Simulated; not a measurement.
# Bands of GaN along high-symmetry lines

GaN (space group P6₃mc, No. 186), a = 3.190 Å and c = 5.189 Å. The bands below were calculated with the PBE functional (a plane-wave cutoff of 420 eV and 12 × 12 × 4 k-points). Dots are the computed points. Zero is the top of the valence band.

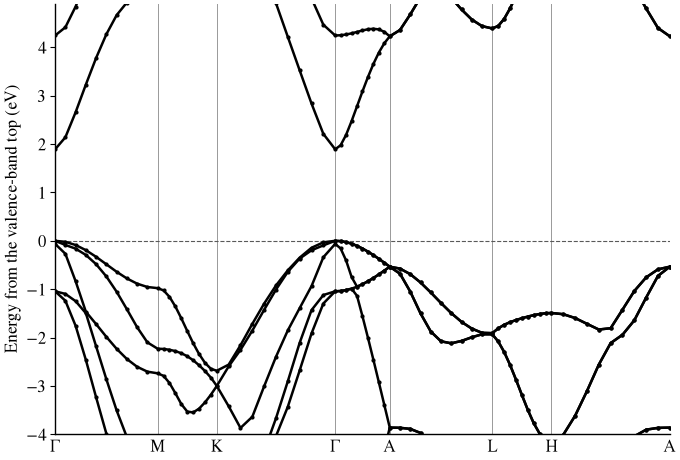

Both band edges lie at Γ on this path. The smallest gap on the path, 1.89 eV, is a vertical one to within 0.01 eV. Gaps from PBE tend to fall short of measured ones, often by a third or more.

Run time: 19 s on 1 × NVIDIA H100 80GB HBM3 (shared by up to 6 runs) with 3 threads of AMD EPYC 7R13 (Zen 3), shared host (SCF and bands, PBE, GaN, 4 atoms, k-mesh 12×12×4, cutoff 420 eV).
